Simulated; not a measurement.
# C₂H₃AlO: one molecule under many settings

How do the results and run time of C₂H₃AlO respond when the settings are drawn wide?

Computed with an electronic-structure code, Gaussian basis. Level: the settings change from run to run.

## 1. The molecule

The geometry comes from an earlier relaxation with PBE0-D4/def2-TZVP; it is a stationary point, not always the lowest conformer.

7 atoms, charge 0, spin multiplicity 1.

Atoms are counted from 1 here; the program's logs count them from 0.

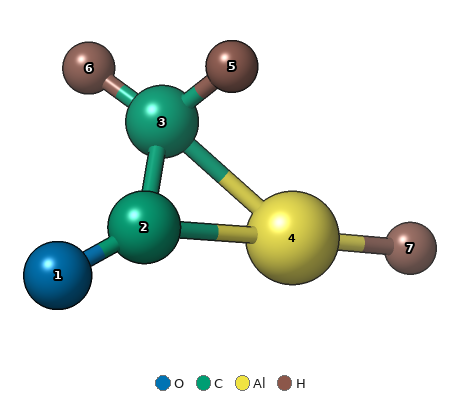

The geometry (oxygen blue, carbon teal, aluminium yellow, hydrogen brown); atoms are numbered from 1 in the order of the file.

## 2. RPA/def2-SVP

Options: charge +1, multiplicity 2, density fitting with cc-pVTZ-jkfit, a grid of angular degree 47.

File in.yaml:

```yaml
crystal:
  periodic: [false, false, false]
  atoms:
    - {symbol: O, position_ang: [-0.550525, -1.881000, 1.077042]}
    - {symbol: C, position_ang: [-0.151728, -1.022294, 0.351102]}
    - {symbol: C, position_ang: [0.336545, 0.341786, 0.587500]}
    - {symbol: Al, position_ang: [-0.480074, 0.148884, -1.206452]}
    - {symbol: H, position_ang: [1.278810, 0.471348, 0.012481]}
    - {symbol: H, position_ang: [0.402934, 0.780245, 1.583722]}
    - {symbol: H, position_ang: [-0.774762, 1.092931, -2.451093]}
basis:
  gaussian: {orbitals: def2-SVP, fitting: {mean_field: cc-pVTZ-jkfit}, final_grid: {core_spheres: 20, valence_spheres: 16, degree: 47}}
total_charge: 1
magnetization: {spin_polarized: true, initial_magnetization: 1}
hamiltonian: {xc: {name: HF}}
correlation: {method: rpa}
```

Run with:

```bash
$ dft run in.yaml --threads 2 --pin off --events-out ev --progress --plain --max-ram 4352MiB
```

Standard output:

```text
Functional definition: HF
  name "HF"
  cite "Fock, Z. Phys. 61, 126 (1930) doi:10.1007/BF01340294"
  parent pbe
  exchange = exact_x
  correlation = 0
448 factors; integrals over basis functions are off by at most 1.6e-1 eV
mean field evaluation 1: about -10705.9022 eV, gradient 3.6e1 eV
mean field evaluation 2: about -10709.3209 eV, gradient 3.1e1 eV
mean field evaluation 4: about -10713.0255 eV, gradient 2.8e0 eV
mean field evaluation 8: about -10713.3388 eV, gradient 3.6e-1 eV
mean field evaluation 16: about -10712.0377 eV, gradient 6.8e0 eV
mean field -10713.34554732 eV, -393.7081870974 hartree, gradient 5.4e-6 eV, S^2 0.792027; 4 other end points of the search recorded, 0 dependent functions left out
8 core orbitals not correlated: weight in the atoms' cores, before any rotation towards them, 1.000 or more for the frozen orbitals, at most 0.000 for the correlated occupied ones
reference -10713.34554732 eV, -393.7081870974 hartree; 10, 9 occupied and 57, 58 virtual orbitals, 448 factors
Total energy: -10727.87874863 eV, -394.2422723947 hartree
```

It took 0.85 s on 2 threads of Arm Neoverse V2, shared host.

⟨S²⟩ 0.792.

## 3. HSE06/6-31G*

This run has multiplicity 3.

in.yaml, as its differences from that of step 2:

```diff
@@ -11,6 +11,4 @@
 basis:
-  gaussian: {orbitals: def2-SVP, fitting: {mean_field: cc-pVTZ-jkfit}, final_grid: {core_spheres: 20, valence_spheres: 16, degree: 47}}
-total_charge: 1
-magnetization: {spin_polarized: true, initial_magnetization: 1}
-hamiltonian: {xc: {name: HF}}
-correlation: {method: rpa}
+  gaussian: {orbitals: "6-31G*"}
+magnetization: {spin_polarized: true, initial_magnetization: 2}
+hamiltonian: {xc: {name: HSE06}}
```

Same command.

Standard output, shortened:

```text
Functional definition: HSE06
  name "HSE06"
  cite "Heyd, Scuseria & Ernzerhof, J. Chem. Phys. 118, 8207 (2003) doi:10.1063/1.1564060"
  cite "Krukau, Vydrov, Izmaylov & Scuseria, J. Chem. Phys. 125, 224106 (2006) doi:10.1063/1.2404663"
  cite "Heyd & Scuseria, J. Chem. Phys. 120, 7274 (2004) doi:10.1063/1.1668634"
  cite "Ernzerhof & Perdew, J. Chem. Phys. 109, 3313 (1998) doi:10.1063/1.476928"
  cite "Perdew, Burke & Ernzerhof, Phys. Rev. Lett. 77, 3865 (1996) doi:10.1103/PhysRevLett.77.3865"
  parent pbe
[...]
  # The whole range is PBE's own exchange, as in plane waves. The composition of these papers is wPBEh.
[...]
677 factors; integrals over basis functions are off by at most 6.7e-4 eV
90 factors; integrals over basis functions are off by at most 2.9e-7 eV
[...]
mean field -10753.65586236 eV, -395.1895638519 hartree, gradient 8.2e-6 eV, S^2 2.008206; 3 other end points of the search recorded, 0 dependent functions left out
reference -10753.65590517 eV, -395.1895654254 hartree; 19, 17 occupied and 51, 53 virtual orbitals, 677 factors
Total energy: -10753.65590517 eV, -395.1895654254 hartree
```

Wall time 3 s (2 threads of Arm Neoverse V2, shared host).

⟨S²⟩ 2.008.

## 4. revPBE0/def2-mTZVPP

This run has unrestricted orbitals, atoms shaken by 0.03 Å, D3(BJ) dispersion.

File in.yaml:

```yaml
crystal:
  periodic: [false, false, false]
  atoms:
    - {symbol: O, position_ang: [-0.583021, -1.852450, 1.070968]}
    - {symbol: C, position_ang: [-0.063448, -1.001032, 0.318252]}
    - {symbol: C, position_ang: [0.322253, 0.313926, 0.563016]}
    - {symbol: Al, position_ang: [-0.459877, 0.194761, -1.195140]}
    - {symbol: H, position_ang: [1.292838, 0.466453, 0.005117]}
    - {symbol: H, position_ang: [0.433285, 0.787748, 1.570773]}
    - {symbol: H, position_ang: [-0.756678, 1.089545, -2.442235]}
basis:
  gaussian: {orbitals: def2-mTZVPP}
magnetization: {spin_polarized: true, initial_magnetization: 0}
hamiltonian: {xc: {name: revPBE0}, dispersion: d3bj}
```

Launched as before.

Standard output, shortened:

```text
Functional definition: revPBE0
  name "revPBE0"
  cite "Zhang & Yang, Phys. Rev. Lett. 80, 890 (1998) doi:10.1103/PhysRevLett.80.890"
  cite "Adamo & Barone, J. Chem. Phys. 110, 6158 (1999) doi:10.1063/1.478522"
  cite "Perdew, Burke & Ernzerhof, Phys. Rev. Lett. 77, 3865 (1996) doi:10.1103/PhysRevLett.77.3865"
[...]
944 factors; their error is unknown
[...]
mean field -10762.20469795 eV, -395.5037277654 hartree, gradient 2.4e-5 eV, S^2 0.000000; 1 other end points of the search recorded, 0 dependent functions left out
reference -10762.20473525 eV, -395.5037291361 hartree; 18, 18 occupied and 81, 81 virtual orbitals, 944 factors
Total energy: -10762.46832361 eV, -395.5134158296 hartree
```

Run time: 1.9 s. Hardware: 2 threads of Arm Neoverse V2, shared host.

⟨S²⟩ 0.000.

## 5. PBE-QIDH/cc-pVDZ

This run has multiplicity 3, a point charge of 2.00 e beside it, the search for lower states set to light.

File in.yaml:

```yaml
crystal:
  periodic: [false, false, false]
  atoms:
    - {symbol: O, position_ang: [-0.550525, -1.881000, 1.077042]}
    - {symbol: C, position_ang: [-0.151728, -1.022294, 0.351102]}
    - {symbol: C, position_ang: [0.336545, 0.341786, 0.587500]}
    - {symbol: Al, position_ang: [-0.480074, 0.148884, -1.206452]}
    - {symbol: H, position_ang: [1.278810, 0.471348, 0.012481]}
    - {symbol: H, position_ang: [0.402934, 0.780245, 1.583722]}
    - {symbol: H, position_ang: [-0.774762, 1.092931, -2.451093]}
basis:
  gaussian: {orbitals: cc-pVDZ, point_charges: [{charge: 2.00, position_ang: [4.860, -0.929, -0.866]}]}
magnetization: {spin_polarized: true, initial_magnetization: 2}
hamiltonian: {xc: {name: PBE-QIDH}}
scf: {lower_state_search: light}
```

Same command.

Standard output, shortened:

```text
Functional definition: PBE-QIDH
  name "PBE-QIDH"
  cite "Brémond, Sancho-García, Pérez-Jiménez & Adamo, J. Chem. Phys. 141, 031101 (2014) doi:10.1063/1.4890314"
  cite "Perdew, Burke & Ernzerhof, Phys. Rev. Lett. 77, 3865 (1996) doi:10.1103/PhysRevLett.77.3865"
[...]
701 factors; integrals over basis functions are off by at most 1.1e-3 eV
[...]
mean field -10745.09262780 eV, -394.8748707864 hartree, gradient 6.2e-6 eV, S^2 2.025791; 2 other end points of the search recorded, 0 dependent functions left out
8 core orbitals not correlated: weight in the atoms' cores, before any rotation towards them, 1.000 or more for the frozen orbitals, at most 0.000 for the correlated occupied ones
reference -10745.09264025 eV, -394.8748712439 hartree; 11, 9 occupied and 56, 58 virtual orbitals, 701 factors
second order -15.57984210 eV of doubles, -0.00000000 eV of singles
Total energy: -10750.28592095 eV, -395.0657207895 hartree
```

Wall time 4 s (2 threads of Arm Neoverse V2, shared host).

⟨S²⟩ 2.026.

## 6. wPBEh/pcseg-2

This run has unrestricted orbitals, atoms shaken by 0.08 Å, high accuracy.

File in.yaml:

```yaml
crystal:
  periodic: [false, false, false]
  atoms:
    - {symbol: O, position_ang: [-0.688340, -1.895563, 0.848707]}
    - {symbol: C, position_ang: [-0.359306, -1.204113, 0.502126]}
    - {symbol: C, position_ang: [0.341082, 0.309936, 0.732246]}
    - {symbol: Al, position_ang: [-0.340439, 0.146841, -1.161990]}
    - {symbol: H, position_ang: [1.276549, 0.449385, 0.099601]}
    - {symbol: H, position_ang: [0.487492, 0.912825, 1.502723]}
    - {symbol: H, position_ang: [-0.855274, 1.005663, -2.588186]}
basis:
  gaussian: {orbitals: pcseg-2}
magnetization: {spin_polarized: true, initial_magnetization: 0}
hamiltonian: {xc: {name: wPBEh}}
accuracy: high
```

The command is unchanged.

Standard output, shortened:

```text
Functional definition: wPBEh
  name "wPBEh"
  cite "Heyd, Scuseria & Ernzerhof, J. Chem. Phys. 118, 8207 (2003) doi:10.1063/1.1564060"
  cite "Krukau, Vydrov, Izmaylov & Scuseria, J. Chem. Phys. 125, 224106 (2006) doi:10.1063/1.2404663"
  cite "Heyd & Scuseria, J. Chem. Phys. 120, 7274 (2004) doi:10.1063/1.1668634"
  cite "Ernzerhof & Perdew, J. Chem. Phys. 109, 3313 (1998) doi:10.1063/1.476928"
  cite "Perdew, Burke & Ernzerhof, Phys. Rev. Lett. 77, 3865 (1996) doi:10.1103/PhysRevLett.77.3865"
  parent pbe
[...]
2915 factors; integrals over basis functions are off by at most 3.8e-9 eV
101 factors; integrals over basis functions are off by at most 2.0e-9 eV
[...]
mean field -10745.75861165 eV, -394.8993452413 hartree, gradient 5.3e-8 eV, S^2 0.000000; 2 other end points of the search recorded, 0 dependent functions left out
reference -10745.75861571 eV, -394.8993453907 hartree; 18, 18 occupied and 148, 148 virtual orbitals, 2915 factors
Total energy: -10745.75861571 eV, -394.8993453907 hartree
```

It took 15 s on 2 threads of Arm Neoverse V2, shared host; peak memory 0.88 GiB.

⟨S²⟩ 0.000.

## 7. rPW86-PBE/aug-cc-pVTZ

This run has charge +1, multiplicity 2, coordinates scaled by 1.25, D3(BJ) dispersion.

File in.yaml:

```yaml
crystal:
  periodic: [false, false, false]
  atoms:
    - {symbol: O, position_ang: [-0.688156, -2.351250, 1.346302]}
    - {symbol: C, position_ang: [-0.189661, -1.277867, 0.438877]}
    - {symbol: C, position_ang: [0.420681, 0.427233, 0.734376]}
    - {symbol: Al, position_ang: [-0.600092, 0.186105, -1.508065]}
    - {symbol: H, position_ang: [1.598513, 0.589185, 0.015601]}
    - {symbol: H, position_ang: [0.503668, 0.975307, 1.979653]}
    - {symbol: H, position_ang: [-0.968453, 1.366163, -3.063867]}
basis:
  gaussian: {orbitals: aug-cc-pVTZ}
total_charge: 1
magnetization: {spin_polarized: true, initial_magnetization: 1}
hamiltonian: {xc: {name: rPW86-PBE}, dispersion: d3bj}
output: {forces: true}
```

Same command.

Standard output, shortened:

```text
Functional definition: rPW86-PBE
  name "rPW86-PBE"
  cite "Murray, Lee & Langreth, J. Chem. Theory Comput. 5, 2754 (2009) doi:10.1021/ct900365q"
  cite "Perdew, Burke & Ernzerhof, Phys. Rev. Lett. 77, 3865 (1996) doi:10.1103/PhysRevLett.77.3865"
  parent pbe
[...]
1157 factors; their error is unknown
[...]
mean field -10768.09863918 eV, -395.7203261104 hartree, gradient 1.3e-5 eV, S^2 0.759761; 3 other end points of the search recorded, 0 dependent functions left out
[...]
reference -10768.09878533 eV, -395.7203314815 hartree; 18, 17 occupied and 239, 240 virtual orbitals, 1157 factors
Total energy: -10768.24148073 eV, -395.7255754407 hartree
Atom 0 at    -0.688156    -2.351250     1.346302 Å, force     2.952731     7.276322    -6.106633 eV/Å
Atom 1 at    -0.189661    -1.277867     0.438877 Å, force    -1.189987    -3.322915     6.114398 eV/Å
Atom 2 at     0.420681     0.427233     0.734376 Å, force     1.582119    -1.296722    -0.621543 eV/Å
Atom 3 at    -0.600092     0.186105    -1.508065 Å, force    -0.006793     1.445083     0.670594 eV/Å
Atom 4 at     1.598513     0.589185     0.015601 Å, force    -3.260897    -0.822473     2.128010 eV/Å
Atom 5 at     0.503668     0.975307     1.979653 Å, force    -0.477211    -1.806156    -3.730970 eV/Å
Atom 6 at    -0.968453     1.366163    -3.063867 Å, force     0.400038    -1.473139     1.546145 eV/Å
Dipole moment:     0.122309     0.836784    -0.868682 e Å
```

Run time: 25 s. Hardware: 2 threads of Arm Neoverse V2, shared host; peak memory 0.47 GiB.

Largest force 9.948 eV/Å, ⟨S²⟩ 0.760.

## 8. revPBE/aug-cc-pVTZ

Options: finite nuclei, relativity set to scalar, high accuracy.

File in.yaml:

```yaml
crystal:
  periodic: [false, false, false]
  atoms:
    - {symbol: O, position_ang: [-0.550525, -1.881000, 1.077042]}
    - {symbol: C, position_ang: [-0.151728, -1.022294, 0.351102]}
    - {symbol: C, position_ang: [0.336545, 0.341786, 0.587500]}
    - {symbol: Al, position_ang: [-0.480074, 0.148884, -1.206452]}
    - {symbol: H, position_ang: [1.278810, 0.471348, 0.012481]}
    - {symbol: H, position_ang: [0.402934, 0.780245, 1.583722]}
    - {symbol: H, position_ang: [-0.774762, 1.092931, -2.451093]}
basis:
  gaussian: {orbitals: aug-cc-pVTZ, nuclear_model: gaussian}
hamiltonian: {xc: {name: revPBE}, pseudopotentials: {relativity: scalar}}
accuracy: high
```

Launched as before.

Standard output:

```text
Functional definition: revPBE
  name "revPBE"
  cite "Zhang & Yang, Phys. Rev. Lett. 80, 890 (1998) doi:10.1103/PhysRevLett.80.890"
  cite "Perdew, Burke & Ernzerhof, Phys. Rev. Lett. 77, 3865 (1996) doi:10.1103/PhysRevLett.77.3865"
  parameter kappa = 1.245
  parameter beta = 0.06672455060314922
  exchange = pbe_x(kappa = kappa, mu = beta*pi^2/3)
  correlation = pbe_c(beta = beta)
3846 factors; integrals over basis functions are off by at most 3.4e-9 eV
mean field evaluation 1: about -10761.0899 eV, gradient 7.8e1 eV
mean field evaluation 2: about -10622.0324 eV, gradient 2.1e2 eV
mean field evaluation 4: about -10772.2764 eV, gradient 4.7e1 eV
mean field evaluation 8: about -10776.6808 eV, gradient 3.9e-1 eV
mean field evaluation 16: about -10776.6770 eV, gradient 3.4e-4 eV
mean field -10776.67698072 eV, -396.0355743475 hartree, gradient 2.2e-8 eV, S^2 0.000000; 0 other end points of the search recorded, 0 dependent functions left out
reference -10776.67698842 eV, -396.0355746302 hartree; 18, 18 occupied and 239, 239 virtual orbitals, 3846 factors
Total energy: -10776.67698842 eV, -396.0355746302 hartree
Relativity: scalar
```

Wall time 22 s (2 threads of Arm Neoverse V2, shared host); peak memory 1.6 GiB.

## 9. B3LYP/def2-SVPD

Set apart from the defaults: atoms shaken by 0.03 Å.

File in.yaml:

```yaml
crystal:
  periodic: [false, false, false]
  atoms:
    - {symbol: O, position_ang: [-0.604942, -1.851382, 1.080464]}
    - {symbol: C, position_ang: [-0.153517, -1.023019, 0.336590]}
    - {symbol: C, position_ang: [0.336911, 0.381550, 0.610453]}
    - {symbol: Al, position_ang: [-0.483169, 0.149646, -1.202078]}
    - {symbol: H, position_ang: [1.316400, 0.467781, 0.005476]}
    - {symbol: H, position_ang: [0.392286, 0.800443, 1.599469]}
    - {symbol: H, position_ang: [-0.815439, 1.054183, -2.420516]}
basis:
  gaussian: {orbitals: def2-SVPD}
hamiltonian: {xc: {name: B3LYP}}
```

Same command.

Standard output, shortened:

```text
Functional definition: B3LYP
  name "B3LYP"
  cite "Stephens, Devlin, Chabalowski & Frisch, J. Phys. Chem. 98, 11623 (1994) doi:10.1021/j100096a001"
  cite "Becke, Phys. Rev. A 38, 3098 (1988) doi:10.1103/PhysRevA.38.3098"
  cite "Lee, Yang & Parr, Phys. Rev. B 37, 785 (1988) doi:10.1103/PhysRevB.37.785"
  cite "Vosko, Wilk & Nusair, Can. J. Phys. 58, 1200 (1980) doi:10.1139/p80-159"
[...]
953 factors; their error is unknown
[...]
mean field -10760.02590265 eV, -395.4236585148 hartree, gradient 2.6e-5 eV, S^2 0.000000; 0 other end points of the search recorded, 0 dependent functions left out
reference -10760.02617182 eV, -395.4236684065 hartree; 18, 18 occupied and 93, 93 virtual orbitals, 953 factors
Total energy: -10760.02617182 eV, -395.4236684065 hartree
```

Run time: 1.6 s. Hardware: 2 threads of Arm Neoverse V2, shared host.

## 10. SVWN5/cc-pVTZ-DK

Set apart from the defaults: density fitting with cc-pVTZ-jkfit, finite nuclei.

File in.yaml:

```yaml
crystal:
  periodic: [false, false, false]
  atoms:
    - {symbol: O, position_ang: [-0.550525, -1.881000, 1.077042]}
    - {symbol: C, position_ang: [-0.151728, -1.022294, 0.351102]}
    - {symbol: C, position_ang: [0.336545, 0.341786, 0.587500]}
    - {symbol: Al, position_ang: [-0.480074, 0.148884, -1.206452]}
    - {symbol: H, position_ang: [1.278810, 0.471348, 0.012481]}
    - {symbol: H, position_ang: [0.402934, 0.780245, 1.583722]}
    - {symbol: H, position_ang: [-0.774762, 1.092931, -2.451093]}
basis:
  gaussian: {orbitals: cc-pVTZ-DK, fitting: {mean_field: cc-pVTZ-jkfit}, nuclear_model: gaussian}
hamiltonian: {xc: {name: SVWN5}}
output: {forces: true}
```

Launched as before.

Standard output, shortened:

```text
Functional definition: SVWN5
  name "SVWN5"
  cite "Dirac, Proc. Camb. Phil. Soc. 26, 376 (1930) doi:10.1017/S0305004100016108"
  cite "Slater, Phys. Rev. 81, 385 (1951) doi:10.1103/PhysRev.81.385"
  cite "Vosko, Wilk & Nusair, Can. J. Phys. 58, 1200 (1980) doi:10.1139/p80-159"
[...]
448 factors; integrals over basis functions are off by at most 7.3e-1 eV
[...]
mean field -10717.68904149 eV, -393.8678075643 hartree, gradient 7.8e-5 eV, S^2 0.000000; 0 other end points of the search recorded, 0 dependent functions left out
[...]
reference -10717.68907861 eV, -393.8678089282 hartree; 18, 18 occupied and 148, 148 virtual orbitals, 448 factors
Total energy: -10717.68907861 eV, -393.8678089282 hartree
Relativity: scalar
Atom 0 at    -0.550525    -1.881000     1.077042 Å, force    -0.138773    -0.212715     0.193046 eV/Å
Atom 1 at    -0.151728    -1.022294     0.351102 Å, force     0.264881     0.569992    -0.024853 eV/Å
Atom 2 at     0.336545     0.341786     0.587500 Å, force    -0.268095    -0.515696    -0.152727 eV/Å
Atom 3 at    -0.480074     0.148884    -1.206452 Å, force     0.001199    -0.218655    -0.066715 eV/Å
Atom 4 at     1.278810     0.471348     0.012481 Å, force     0.154556     0.069374    -0.153058 eV/Å
Atom 5 at     0.402934     0.780245     1.583722 Å, force     0.016737     0.118030     0.308815 eV/Å
Atom 6 at    -0.774762     1.092931    -2.451093 Å, force    -0.030505     0.189670    -0.104507 eV/Å
Dipole moment:     0.122844     0.525980    -0.345672 e Å
```

Run time: 1.1 s. Hardware: 2 threads of Arm Neoverse V2, shared host.

Largest force 0.629 eV/Å, dipole 3.08 D.

## 11. All runs side by side

```csv
level,charge,multiplicity,geometry,functions,energy (eV),time
RPA/def2-SVP,1,2,relaxed,75,-10727.879,0.85 s
HSE06/6-31G*,0,3,relaxed,70,-10753.656,3 s
revPBE0/def2-mTZVPP,0,1,shaken,99,-10762.468,1.9 s
PBE-QIDH/cc-pVDZ,0,3,"relaxed, point charge",75,-10750.286,4 s
wPBEh/pcseg-2,0,1,shaken,166,-10745.759,15 s
rPW86-PBE/aug-cc-pVTZ,1,2,scaled,257,-10768.241,25 s
revPBE/aug-cc-pVTZ,0,1,relaxed,257,-10776.677,22 s
B3LYP/def2-SVPD,0,1,shaken,111,-10760.026,1.6 s
SVWN5/cc-pVTZ-DK,0,1,relaxed,166,-10717.689,1.1 s
```

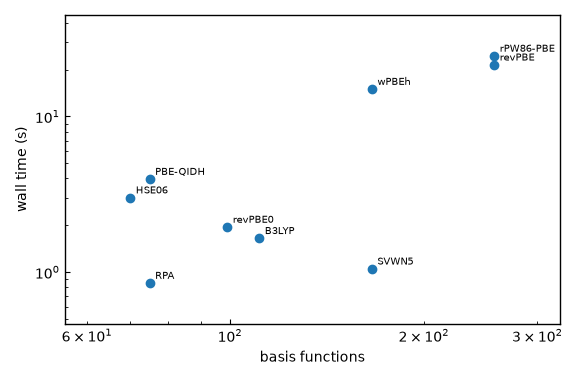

Wall time against the number of basis functions (shared host).

## 12. Summary of results

| quantity | value |
| --- | --- |
| runs | 9 |
| quickest | RPA/def2-SVP, 0.85 s |
| slowest | rPW86-PBE/aug-cc-pVTZ, 25 s |
| spread of total energies, same state and geometry | 59.0 eV |

What this shows: rPW86-PBE/aug-cc-pVTZ took 29 times as long as RPA/def2-SVP. Total energies of the same state differ by 59 eV between levels (basis, cores and relativity included), so only differences within one level mean anything. Relativity, where set, shifts totals too. At the PBE0-D4/def2-TZVP geometry and in the same state, other levels leave forces up to 0.63 eV/Å (SVWN5/cc-pVTZ-DK).
